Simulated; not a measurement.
# ZrS2: a two-dimensional strain map, part 3 of 3

The task, for ZrS2: map the energy over biaxial and axial strain.

DFT PBEsol+D3(BJ), scalar-relativistic, plane waves, PAW. The steps go on from the part before.

**25. p = -0.040, q = 0.040**

Contents of input.yaml:

```yaml
crystal:
  lattice:
    - [3.4847990789, 0.0, 0.0]
    - [-1.7423995395, 3.0179245294, 0.0]
    - [0.0, 0.0, 6.084]
  atoms:
    - { symbol: Zr, position: [0.0, 0.0, 0.0] }
    - { symbol: S, position: [0.3333333333, 0.6666666667, 0.2492] }
    - { symbol: S, position: [0.6666666667, 0.3333333333, 0.7508] }
basis:
  ecutwfc: 420
kpoints:
  mp_grid: { grid: [12, 12, 6] }
hamiltonian:
  xc: pbesol
  dispersion: d3bj
scf:
  occupations: { method: gaussian, width: 0.05 }
output:
  forces: true
  stress: true
  eigenvalues: true
  write_density: true
  write_potential: true
  elf: true
  volumetric_format: npy
```

On the command line:

```bash
$ dft run input.yaml --threads 1 --pin off --max-ram 2560MiB --backend cpu --events-out ev --progress --plain --runs-dir out
```

Log, shortened:

```text
Warning: RAYON_NUM_THREADS=1 ignored (pool sized by the plan → 1); use --threads N
[...]
Pseudopotentials: kind: paw
Pseudopotential: Zr, paw, valence charge 12, recommended cutoff 420 eV (normal), Zr.paw
Pseudopotential: S, paw, valence charge 6, recommended cutoff 420 eV (normal), S.paw
Functional definition: PBEsol
[...]
Crystal: 3 atoms, lattice volume = 63.985 Å³
[...]
  atom   3  S      0.00000000     0.00000000    -0.08632634
[...]
--- Stress (GPa, compression-positive) ---
        4.685224       0.000000      -0.000000
        0.000000       4.685224       0.000000
       -0.000000      -0.000000      -2.726840
  P = ⅓ Tr σ = 2.2145 GPa (22.145 kbar)
--- Band table (eV; the first three rows and the last of 100) ---
  k-point 0: bands = ["-40.7847", "-18.9614", "-18.7192", "-18.7192", "-5.2420", "-3.7159", "2.8846", "5.1935", "5.1935", "7.4694", "7.9232", "7.9232", "9.4486", "9.4486", "9.6164", "12.7856"]
[...]
```

It took 2.8 s on 1 thread of AMD EPYC 9R45 (Zen 5), shared host; peak memory 0.46 GiB.

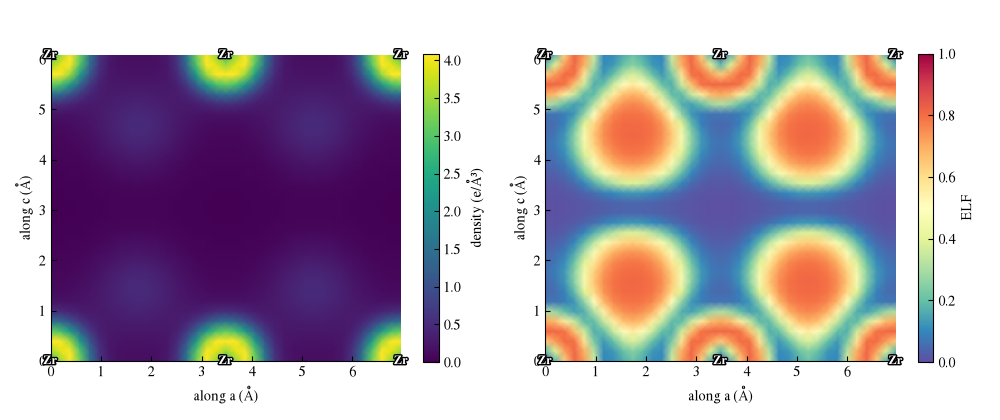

Density (left) and ELF (right) in a lattice plane of the grid's cell (edges 3.48 and 6.08 Å, at 0.000 of the third edge), which holds Zr. Only atoms in the plane are labelled. Both are smooth fields of the valence electrons: close to the nuclei they are not physical.

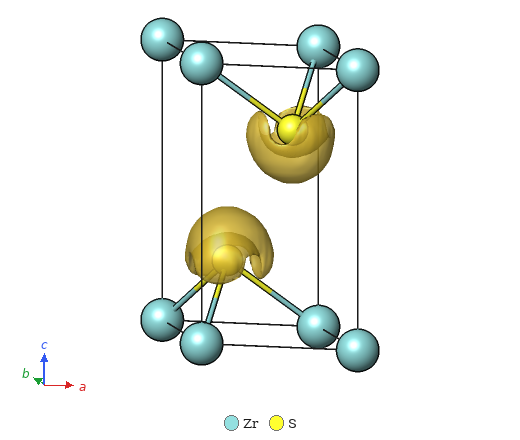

Surface of ELF = 0.85, drawn in one cell.

Outside the cores ELF peaks at 0.91 beside S, off the lines to its neighbours, 0.9 Å from S.

**26. Point p = 0.040, q = -0.040**

Changes to input.yaml since step 25:

```diff
@@ -2,5 +2,5 @@
   lattice:
-    - [3.4847990789, 0.0, 0.0]
-    - [-1.7423995395, 3.0179245294, 0.0]
-    - [0.0, 0.0, 6.084]
+    - [3.7751990022, 0.0, 0.0]
+    - [-1.8875995011, 3.2694182402, 0.0]
+    - [0.0, 0.0, 5.616]
   atoms:
@@ -22,5 +22 @@
   eigenvalues: true
-  write_density: true
-  write_potential: true
-  elf: true
-  volumetric_format: npy
```

On the command line:

```bash
$ dft run input.yaml --threads 1 --pin off --max-ram 2560MiB --backend cpu --events-out ev --progress --plain --runs-dir out
```

Log, shortened:

```text
[...]
SCF converged after 6 iterations
Free energy (F): -5903.978495 eV
[...]
E sigma→0 (E₀):  -5903.978495 eV
Fermi energy:    7.531190 eV
[...]
--- Forces (eV/Å), atoms counted from 1 ---
  atom   1  Zr    -0.00000000     0.00000000     0.00000000
  atom   2  S     -0.00000000    -0.00000000    -0.23266063
  atom   3  S     -0.00000000     0.00000000     0.23266063
[...]
--- Stress (GPa, compression-positive) ---
       -8.691333       0.000000       0.000000
        0.000000      -8.691333       0.000000
        0.000000       0.000000      -2.839749
  P = ⅓ Tr σ = -6.7408 GPa (-67.408 kbar)
--- Band table (eV; the first three rows and the last of 100) ---
  k-point 0: bands = ["-42.2195", "-20.2906", "-20.1594", "-20.1594", "-5.8010", "-4.1796", "2.4980", "3.8714", "3.8714", "6.6352", "6.6352", "7.1500", "8.2594", "8.2594", "9.2741", "11.6045"]
[...]
```

Wall time 2.2 s (1 thread of AMD EPYC 9R45 (Zen 5), shared host); peak memory 0.46 GiB.

**27. p = 0.040, q = 0.040**

Changes to input.yaml since step 26:

```diff
@@ -4,3 +4,3 @@
     - [-1.8875995011, 3.2694182402, 0.0]
-    - [0.0, 0.0, 5.616]
+    - [0.0, 0.0, 6.084]
   atoms:
```

On the command line:

```bash
$ dft run input.yaml --threads 1 --pin off --max-ram 2560MiB --backend cpu --events-out ev --progress --plain --runs-dir out
```

Log, shortened:

```text
[...]
SCF converged after 7 iterations
Free energy (F): -5903.735709 eV
[...]
E sigma→0 (E₀):  -5903.735709 eV
Fermi energy:    6.270756 eV
[...]
--- Forces (eV/Å), atoms counted from 1 ---
  atom   1  Zr     0.00000000    -0.00000000     0.00000000
  atom   2  S      0.00000000    -0.00000000    -1.24300294
  atom   3  S      0.00000000     0.00000000     1.24300294
[...]
--- Stress (GPa, compression-positive) ---
      -11.645683       0.000000       0.000000
       -0.000000     -11.645683       0.000000
        0.000000       0.000000     -10.367941
  P = ⅓ Tr σ = -11.2198 GPa (-112.198 kbar)
--- Band table (eV; the first three rows and the last of 100) ---
  k-point 0: bands = ["-43.3933", "-21.4085", "-21.2992", "-21.2992", "-6.4575", "-5.2505", "1.7819", "3.3746", "3.3746", "5.7279", "5.7279", "5.8590", "7.3024", "7.3024", "7.8982", "10.2359"]
[...]
```

Wall time 2.5 s (1 thread of AMD EPYC 9R45 (Zen 5), shared host); peak memory 0.47 GiB.

**28. All points together**

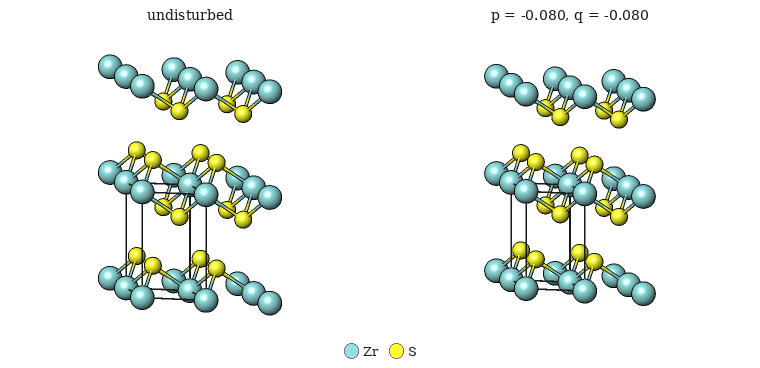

The undisturbed cell and the costliest point of the scan, at one scale, with neighbouring cells.

Energy above the undisturbed cell in meV/atom; points alike by symmetry are filled in, and a dash was not computed:

```csv
p \ q,-0.080,-0.040,0.000,0.040,0.080
-0.080,390.4,265.8,184.8,142.8,135.9
-0.040,130.7,59.7,25.2,23.7,52.2
0.000,27.3,-1.6,0.0,28.9,82.5
0.040,44.6,48.6,77.8,129.5,201.7
0.080,154.0,183.3,233.2,301.7,387.0
```

Pressure in GPa:

```csv
p \ q,-0.080,-0.040,0.000,0.040,0.080
-0.080,35.4,27.0,19.8,13.6,8.4
-0.040,17.8,11.7,6.6,2.2,-1.4
0.000,5.2,0.8,-2.8,-5.8,-8.3
0.040,-3.7,-6.7,-9.2,-11.2,-12.8
0.080,-9.8,-11.9,-13.5,-14.7,-15.7
```

Gap on the mesh in eV:

```
 p \ q  -0.080  -0.040  0.000  0.040  0.080
-0.080    0.26    0.08   0.00   0.00   0.00
-0.040    0.53    0.55   0.43   0.27   0.10
 0.000    0.68    0.70   0.72   0.67   0.50
 0.040    0.76    0.77   0.79   0.82   0.80
 0.080    0.69    0.77   0.80   0.82   0.86
```

Where the gap reads zero, the mesh chosen for the insulator is on the coarse side.

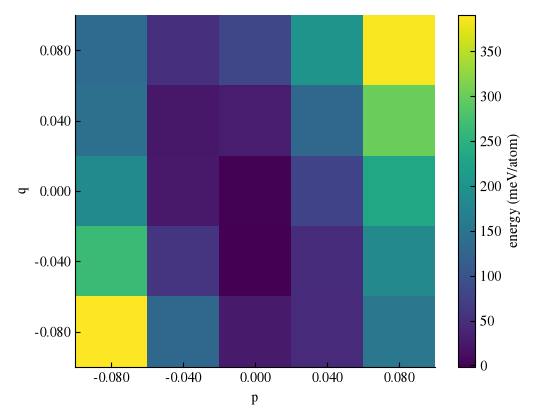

The energy map; blank cells were not computed.

**29. What came out**

This closing draws on all 3 parts.

| quantity | value |
| --- | --- |
| highest point | 390.4 meV/atom at (p, q) = (-0.080, -0.080) |
| lowest point away from the origin | -1.6 meV/atom at (0.000, -0.040) |

Of the points run, the lowest is (0.000, -0.040), 1.6 meV/atom below the undisturbed cell, which was taken as given and not relaxed at this level. At |p| = |q| = 0.080, points where p and q have the same sign cost 388.7 meV/atom on average, those of opposite sign 144.9: stretching in the plane is cheaper with a contraction along z. The gap on the mesh runs from 0.00 to 0.86 eV over the map.
